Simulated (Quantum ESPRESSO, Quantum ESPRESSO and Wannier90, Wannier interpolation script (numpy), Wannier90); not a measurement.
# TiAu: anisotropy of the anomalous Hall effect

The moments of TiAu are set along different axes. Does the Hall vector follow them, and does its size change?

Method: PBE, plane waves, spinors with spin–orbit coupling; Wannier interpolation, in Quantum ESPRESSO and Wannier90.

## Step 1: Starting point

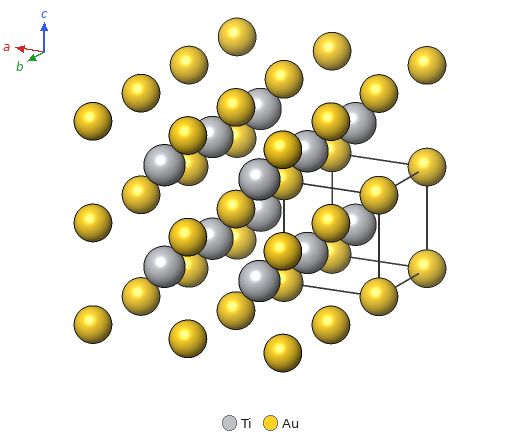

Start, viewed from a free direction; titanium light grey, gold yellow. 2×3×2 cells are drawn. Some periodic images of atoms are drawn too.

As a file:

```cif
data_structure
_symmetry_space_group_name_H-M 'P 1'
_symmetry_Int_Tables_number 1
_cell_length_a 3.2540
_cell_length_b 3.2540
_cell_length_c 3.2540
_cell_angle_alpha 90.000
_cell_angle_beta 90.000
_cell_angle_gamma 90.000
_cell_volume 34.46
loop_
_atom_site_label
_atom_site_type_symbol
_atom_site_fract_x
_atom_site_fract_y
_atom_site_fract_z
_atom_site_occupancy
Ti1 Ti 0.50000 0.50000 0.50000 1
Au2 Au 0.00000 0.00000 0.00000 1
```

The cell is taken from the Crystallography Open Database. 

## Step 2: Self-consistent run, Quantum ESPRESSO

Anomalous and spin Hall currents need spin–orbit coupling here, so the states are spinors from the start. The run fixes the density and the energy scale for the windows of the Wannier step. With the coupling on, the direction of the moments lowers the symmetry and decides which components may be finite.

Starting order: parallel moments, majority spin along (0.00, 0.00, 1.00).

The input, scf.in:

```
&control
  calculation = 'scf', prefix = 'w', outdir = './tmp', pseudo_dir = './pseudo'
/
&system
  ibrav = 0, nat = 2, ntyp = 2
  ecutwfc = 71
  occupations = 'smearing', smearing = 'fd', degauss = 0.003675
  nbnd = 55
  noncolin = .true., lspinorb = .true.
  starting_magnetization(1) = 0.125, angle1(1) = 0.0000, angle2(1) = 0.0000
/
&electrons
  conv_thr = 1e-09, mixing_beta = 0.4, mixing_mode = 'plain', electron_maxstep = 100
/
CELL_PARAMETERS angstrom
 3.25400000 0.00000000 0.00000000
 0.00000000 3.25400000 0.00000000
 0.00000000 0.00000000 3.25400000
ATOMIC_SPECIES
 Ti 1.0 Ti.upf
 Au 1.0 Au.upf
ATOMIC_POSITIONS crystal
 Ti 0.50000000 0.50000000 0.50000000
 Au 0.00000000 0.00000000 0.00000000
K_POINTS automatic
 7 7 7 0 0 0
```

Started as:

```console
OMP_NUM_THREADS=1 mpirun -n 4 pw.x -nk 4 -in scf.in > scf.out
```

What it wrote:

```text
[excerpt: banner, timings and solver notes left out]
Program PWSCF v.7.5 starts
     bravais-lattice index     =            0
     lattice parameter (alat)  =       6.1492  a.u.
     unit-cell volume          =     232.5141 (a.u.)^3
     number of atoms/cell      =            2
     number of atomic types    =            2
     number of electrons       =        31.00
     number of Kohn-Sham states=           55
[...]
Called by *egterg:
     Called by h_psi:
                                        0.00s GPU  (     476 calls)
     General routines
     Parallel routines
=------------------------------------------------------------------------------=
   JOB DONE.
=------------------------------------------------------------------------------=
=------------------------------------------------------------------------------=
   JOB DONE.
=------------------------------------------------------------------------------=
[key lines of the parts left out:]
total magnetization       =    -0.00    -0.00     1.15 Bohr mag/cell
!    total energy              =    -414.16051812 Ry
the Fermi energy is    17.4267 ev
convergence has been achieved in  13 iterations
```

Run time: 39 s. Hardware: 4 MPI ranks of Intel Xeon Platinum 8375C at 2.90GHz (Ice Lake), shared host; 2.6 min of CPU time.

Numbers from this step:

```yaml
fermi_energy: 17.43 eV
magnetization: 0, 0, 1.15 μB
absolute_magnetization: 1.15 μB
```

The run ends ferromagnetic, in the typed pattern.

## Step 3: States on the Wannier mesh

This interface needs every point of a uniform mesh, without symmetry, and many empty states for the outer window.

The input, nscf.in:

```
&control
  calculation = 'nscf', prefix = 'w', outdir = './tmp', pseudo_dir = './pseudo', verbosity = 'low'
/
&system
  ibrav = 0, nat = 2, ntyp = 2
  ecutwfc = 71
  occupations = 'smearing', smearing = 'fd', degauss = 0.003675
  nbnd = 90
  noncolin = .true., lspinorb = .true.
  starting_magnetization(1) = 0.125, angle1(1) = 0.0000, angle2(1) = 0.0000
  nosym = .true., noinv = .true.
/
&electrons
  conv_thr = 1e-09, mixing_beta = 0.4, mixing_mode = 'plain', electron_maxstep = 100, diago_full_acc = .true.
/
CELL_PARAMETERS angstrom
 3.25400000 0.00000000 0.00000000
 0.00000000 3.25400000 0.00000000
 0.00000000 0.00000000 3.25400000
ATOMIC_SPECIES
 Ti 1.0 Ti.upf
 Au 1.0 Au.upf
ATOMIC_POSITIONS crystal
 Ti 0.50000000 0.50000000 0.50000000
 Au 0.00000000 0.00000000 0.00000000
K_POINTS crystal
64
 0.0000000000 0.0000000000 0.0000000000 0.01562500
 0.0000000000 0.0000000000 0.2500000000 0.01562500
 0.0000000000 0.0000000000 0.5000000000 0.01562500
 ... (the rest of the uniform mesh)
```

Started as:

```console
OMP_NUM_THREADS=1 mpirun -n 4 pw.x -nk 4 -in nscf.in > nscf.out
```

What it wrote:

```text
[excerpt: banner, timings and solver notes left out]
[banner, memory and clock lines left out]
     bravais-lattice index     =            0
     lattice parameter (alat)  =       6.1492  a.u.
     unit-cell volume          =     232.5141 (a.u.)^3
     number of atoms/cell      =            2
     number of atomic types    =            2
     number of electrons       =        31.00
     number of Kohn-Sham states=           90
     kinetic-energy cutoff     =      71.0000  Ry
     charge density cutoff     =     284.0000  Ry
[...]
36.3173  36.5773  41.0264  41.3868  42.7732  42.7960  43.1547  43.1762
    43.5534  43.6957  44.1021  44.2725  44.6708  44.8552  46.2756  46.7518
    49.2196  49.2692  49.6288  49.6708  53.1882  53.3570  53.7957  53.9830
    55.0141  55.0871  55.5814  55.6255  56.1741  56.4068  57.3051  57.6828
    58.5248  58.6588
     the Fermi energy is    17.4564 ev
     (compare with:    17.4267 eV, computed in scf)
     XML data file, pseudopotentials, collected wavefunctions
                                        0.00s GPU  (     612 calls)
                                        0.00s GPU  (     612 calls)
```

Elapsed: 62 s, on 4 MPI ranks.

## Step 4: The interface to Wannier90

Overlaps between neighbouring points give spreads and the position operator; the spin matrices serve the spin current.

The input, pw2wan.in:

```
&inputpp
  outdir = './tmp', prefix = 'w', seedname = 'w'
  write_mmn = .true., write_amn = .true., write_spn = .true., spn_formatted = .true.
/
```

Started as:

```console
OMP_NUM_THREADS=1 mpirun -n 4 pw2wannier90.x -in pw2wan.in > pw2wannier90.out
```

What it wrote:

```text
[excerpt: banner, timings and solver notes left out]
[banner, memory and clock lines left out]
     Reading nscf_save data
     ./tmp/w.save/
     IMPORTANT: XC functional enforced from input :
     Exchange-correlation= PBE
                           (   1   4   3   4   0   0   0)
     Any further DFT definition will be discarded
     Please, verify this is what you really want
     Reading collected, re-writing distributed wavefunctions
      Spin CASE ( non-collinear )
  Wannier mode is: standalone
  -----------------
  *** Reading nnkp
  -----------------
[...]
0.500000    0.500000    0.500000  1  1  1    1.000000
[... cut ...]
  *** Compute  A projections
  Number of local k points =       64
  AMN calculated
  ---------------
  *** Compute  M
  ---------------
  Number of local k points =       64
  MMN calculated
  ------------------
  *** Compute  Spin
  ------------------
  Number of local k points =       64
  SPIN calculated
  *** Orbital terms are not computed
  *** SHC terms are not computed
  ----------------
  *** Write bands
  ----------------
  *** Plot info is not printed
  *** Parity info is not printed
  ------------
  *** Stop pp
  ------------
     Internal routines:
     Internal routines:
```

Wall time 17 s (4 MPI ranks).

## Step 5: Wannier90

Wannier90 first disentangles the subspace, then fixes the gauge.

The input, w.win:

```
num_wann = 36
num_bands = 74
exclude_bands = 1-16
dis_win_max = 55.67
dis_froz_max = 20.43
dis_num_iter = 200
dis_conv_tol = 1e-7
dis_mix_ratio = 0.8
num_iter = 200
conv_tol = 1e-6
conv_window = 4
num_print_cycles = 50
guiding_centres = true
spinors = true
spn_formatted = true
write_u_matrices = true
begin projections
f=0.500000,0.500000,0.500000:s;p;d
f=0.000000,0.000000,0.000000:s;p;d
end projections
begin unit_cell_cart
ang
 3.25400000 0.00000000 0.00000000
 0.00000000 3.25400000 0.00000000
 0.00000000 0.00000000 3.25400000
end unit_cell_cart
begin atoms_frac
Ti 0.50000000 0.50000000 0.50000000
Au 0.00000000 0.00000000 0.00000000
end atoms_frac
mp_grid = 4 4 4
begin kpoints
 0.0000000000 0.0000000000 0.0000000000
 0.0000000000 0.0000000000 0.2500000000
 0.0000000000 0.0000000000 0.5000000000
 ... (the rest of the uniform mesh)
end kpoints
```

Started as:

```console
OMP_NUM_THREADS=1 mpirun -n 4 wannier90.x w > wannier90.out
```

What it wrote:

```text
[excerpt: banners, tables of k-points and intermediate centres left out]
                                    SYSTEM
                                    ------
                              Lattice Vectors (Ang)
                    a_1     3.254000   0.000000   0.000000
                    a_2     0.000000   3.254000   0.000000
                    a_3     0.000000   0.000000   3.254000
                   Unit Cell Volume:      34.45503  (Ang^3)
                        Reciprocal-Space Vectors (Ang^-1)
                    b_1     1.930911   0.000000   0.000000
[...]
 All done: wannier90 exiting
```

Read from the output:

| Property | Result |
| --- | --- |
| gauge-invariant spread | 27.68 Å² |
| diagonal spread | 0.001761 Å² |
| off-diagonal spread | 5.756 Å² |
| total spread | 33.44 Å² |

## Step 6: Sums over the zone

Now the model is summed over the zone. Several meshes show the convergence; the finer ones use the symmetry of the state to skip equivalent points.

A script takes Wannier90's subspace and gauge as they are, with no iterations of its own, and reads the exact spin matrices. Pairs of states closer than 0.02 eV are damped in the spin and orbital sums (the key broadening serves the optics alone). Meshes are rounded to multiples of the Wannier mesh, and the results are averaged over the point group, which imposes its zeros and equalities. Vectors are given as (σ_yz, σ_zx, σ_xy). The axis is that of the majority spin, which the programs print as a positive magnetization (up less down electrons); the magnetic moment of electrons points against their spin, so papers that count along it give the other sign.

The input, berry.in:

```
seed = w
model = wannier90
reduce_mesh = true
fermi_energy = 17.42673
temperature = 300
threads = 4
electrons = 15
moments = -0.000 0.000 0.822  -0.000 0.000 0.101
meshes = 32 32 32  64 64 64  96 96 96
outer_window = 8.42 55.67
frozen_window = 8.42 20.43
broadening = 0.2
plane = -0.5 -0.5 -0.0  1 0 0  0 1 0
plane_points = 61
node_window = 0.2
node_mesh = 14
```

Started as:

```console
python berry.py berry.in
```

What it wrote:

```text
Wannier interpolation of Berry-phase quantities

 bands 74, functions 36, k-points 64 (4 4 4), neighbours 6
 states in the outer window: 66 to 73; frozen: 20 to 24
 subspace: Omega_I = 27.6809 A^2 [...]; least singular value of the projections 1.55e-01; [...]; share on the trial orbitals 0.9924
 total spread 33.4387 A^2
   n      centre (A)                     spread (A^2)
   1    0.8735    1.6261    1.6270     1.0631
   2    0.8645    1.6277    1.6273     1.0697
   3    1.6270    1.6270    0.8734     1.0629
   4    1.6267    1.6264    0.8644     1.0698
   5    2.3805    1.6279    1.6270     1.0631
   6    1.6277    2.3895    1.6264     1.0697
[...]
sums are averaged over 16 operations of the point group (8 with time reversal)
 Fermi level of the model for 15 electrons at 300 K: 17.4024 eV (-24 meV from the typed one)
 model ready after 12 s

 anomalous Hall conductivity at the Fermi level (S/cm)
   mesh            T = 0: yz          zx          xy    |  T: yz          zx          xy       seconds   points summed
   32   32   32          0.0         0.0      -663.9  |         0.0         0.0      -657.8      20.5     32768
   64   64   64          0.0         0.0      -658.2  |         0.0         0.0      -668.9      16.4     25920
   96   96   96          0.0         0.0      -683.8  |         0.0         0.0      -670.1      46.6     75712
 mesh 32 32 32: spin Hall z:xy x:yz y:zx     541.3     415.9     406.0; orbital    3224.8    2893.9    2677.6; Nernst   0.000   0.000  -2.011
 mesh 64 64 64: spin Hall z:xy x:yz y:zx     541.7     424.4     410.4; orbital    3214.8    2950.7    2694.2; Nernst   0.000   0.000  -2.141
 mesh 96 96 96: spin Hall z:xy x:yz y:zx     543.1     425.0     412.6; orbital    3216.5    2935.8    2684.4; Nernst   0.000   0.000  -1.998
 largest part removed by the averaging on the shifted mesh 32 32 32 (noise of model and mesh): ahc 10, shc 28, ohc 36

 at the Fermi level, T = 300 K: states below 15.000, density of states 1.618 /eV a cell
 anomalous Nernst conductivity yz zx xy (A/(m K)):     0.000     0.000    -1.998
 plasma energies xx yy zz (eV):    3.939    3.939    3.974
 spin moment of the model (muB):    0.000    0.000    1.061
 orbital moment about the atoms (muB):   0.0000   0.0000   0.0542
 spin Hall conductivity ((hbar/e) S/cm); rows current, columns field
   x         0.0        0.0        0.0
             0.0        0.0      425.0
             0.0     -412.6        0.0
   y         0.0        0.0     -425.0
             0.0        0.0        0.0
           412.6        0.0        0.0
   z         0.0      543.1        0.0
          -543.1        0.0        0.0
             0.0        0.0        0.0
 orbital (atom-centred) Hall conductivity ((hbar/e) S/cm); rows current, columns field
   x         0.0        0.0        0.0
             0.0        0.0     2935.8
             0.0    -2684.4        0.0
   y         0.0        0.0    -2935.8
             0.0        0.0        0.0
          2684.4        0.0        0.0
   z         0.0     3216.5        0.0
         -3216.5        0.0        0.0
             0.0        0.0        0.0
[...]
curvature map on 61 x 61 points: largest |Omega| x y z (A^2)        0.7        0.7      127.1

 touching points of neighbouring bands within 0.2 eV: 40 found (6 s; the search isn't exhaustive)
    k (fractional)              lower band  E-EF (eV)  Chern number
   0.0006   0.5000   0.4960       15       0.046 line or unresolved
   0.5000   0.0004   0.4960       15       0.046 line or unresolved
   0.0001   0.2940   0.2941       14      -0.148 line or unresolved
   0.2287   0.2335   0.2255       13      -0.152 line or unresolved
   0.2940  -0.0002   0.2941       14      -0.148 line or unresolved
   0.4999   0.0000   0.0197       17       0.080 line or unresolved
   0.0000   0.4999   0.0197       17       0.080 line or unresolved
   0.4007  -0.0605   0.0884       16       0.187 line or unresolved
  -0.2738  -0.1931   0.0000       15       0.179 line or unresolved
   0.0605  -0.4006  -0.0884       16       0.187 line or unresolved
  -0.1928  -0.2740   0.0000       15       0.181 line or unresolved
   0.0464  -0.4358  -0.0967       16       0.140 line or unresolved
  -0.2636   0.0000  -0.2637       14      -0.126       -1
   0.0000  -0.2636  -0.2637       14      -0.126       -1
   0.2327  -0.2300   0.2254       13      -0.153 line or unresolved
  -0.2225   0.2489   0.2195       13      -0.159 line or unresolved
  -0.2488  -0.2225   0.2195       13      -0.159 line or unresolved
   0.2312   0.2307  -0.2256       13      -0.152 line or unresolved
  -0.2240  -0.2492  -0.2200       13      -0.159 line or unresolved
  -0.2239   0.2456  -0.2220       13      -0.156 line or unresolved
   0.2491  -0.2240  -0.2200       13      -0.159 line or unresolved
  -0.0079  -0.0079   0.0000       13      -0.127 line or unresolved
   0.2484  -0.2866   0.0000       15       0.026 line or unresolved
  -0.2864   0.2465   0.0000       15       0.031 line or unresolved
   0.5000   0.0000   0.3618       15       0.095 line or unresolved
   0.0000  -0.5000   0.3618       15       0.095 line or unresolved
   0.3557   0.0279  -0.5000       15       0.085 line or unresolved
   0.0285   0.3554   0.5000       15       0.084 line or unresolved
  -0.2688  -0.1337   0.5000       15      -0.069 line or unresolved
  -0.1337  -0.2685  -0.5000       15      -0.071 line or unresolved
  -0.5000   0.0000  -0.3618       15       0.095 line or unresolved
  -0.2026  -0.1989   0.5000       15      -0.127 line or unresolved
   0.0000   0.5000  -0.3618       15       0.095 line or unresolved
   0.0002  -0.3280  -0.3279       15      -0.084 line or unresolved
  -0.3280  -0.0004  -0.3279       15      -0.084 line or unresolved
   0.2685   0.2878   0.0000       15      -0.012 line or unresolved
   0.2865   0.2755   0.0000       15      -0.021 line or unresolved
  -0.0405  -0.3495  -0.5000       15       0.074 line or unresolved
  -0.3490  -0.0411   0.5000       15       0.074 line or unresolved
  -0.0015  -0.3280   0.3278       15      -0.084 line or unresolved

 done after 105 s
```

Elapsed: 1.7 min, on 4 threads; peak memory 0.36 GiB.

The model could not be held against a path, so its sums are not taken as properties.

This step gave:

| Property | Result |
| --- | --- |
| least singular value of the projections | 0.1550 |

## Step 7: Self-consistent run, Quantum ESPRESSO

The moments are set along another axis, and the chain is run anew.

Starting order: parallel moments, majority spin along (0.58, 0.58, 0.58).

scf.in, as its differences from that of step 2:

```diff
@@ -9,3 +9,3 @@
   noncolin = .true., lspinorb = .true.
-  starting_magnetization(1) = 0.125, angle1(1) = 0.0000, angle2(1) = 0.0000
+  starting_magnetization(1) = 0.125, angle1(1) = 54.7356, angle2(1) = 45.0000
 /
```

Started as:

```console
OMP_NUM_THREADS=1 mpirun -n 4 pw.x -nk 4 -in scf.in > scf.out
```

What it wrote:

```text
[excerpt: banner, timings and solver notes left out]
[banner, memory and clock lines left out]
     bravais-lattice index     =            0
     lattice parameter (alat)  =       6.1492  a.u.
     unit-cell volume          =     232.5141 (a.u.)^3
     number of atoms/cell      =            2
     number of atomic types    =            2
     number of electrons       =        31.00
[...]
xc contribution           =     -68.12649781 Ry
     ewald contribution        =    -292.48148574 Ry
     total magnetization       =     0.66     0.66     0.66 Bohr mag/cell
     absolute magnetization    =     1.16 Bohr mag/cell
     convergence has been achieved in  13 iterations
     XML data file, charge density, pseudopotentials, collected wavefunctions
                                        0.00s GPU  (     556 calls)
                                        0.00s GPU  (     556 calls)
[key lines of the parts left out:]
!    total energy              =    -414.16052930 Ry
the Fermi energy is    17.4284 ev
```

Wall time 43 s (4 MPI ranks).

Read from the output:

| Item | Value |
| --- | --- |
| Fermi energy | 17.43 eV |
| magnetization | 0.66, 0.66, 0.66 μB |
| absolute magnetization | 1.16 μB |

The run ends ferromagnetic, in the typed pattern.

(Part 1 of 2 ends here.)

[Logs and program files are shortened in this print: banners, set-up blocks, solver, clock and traceback lines can be left out without a mark of their own.]

[Logs are printed without paths, hosts, clocks, repeated set-up lines and the standing remarks that a program may print on its own settings, such as how far it seeks lower states.]

[Hosts, paths, dates, database ids (printed as entryN), source tags and the programs' standing remarks are cut or masked in the printed files.]

[Where a cell is said to come from a database of computed structures, the database is the Materials Project.]

[Lattice constants of own cells that a recipe calls measured were typed without a cited source.]
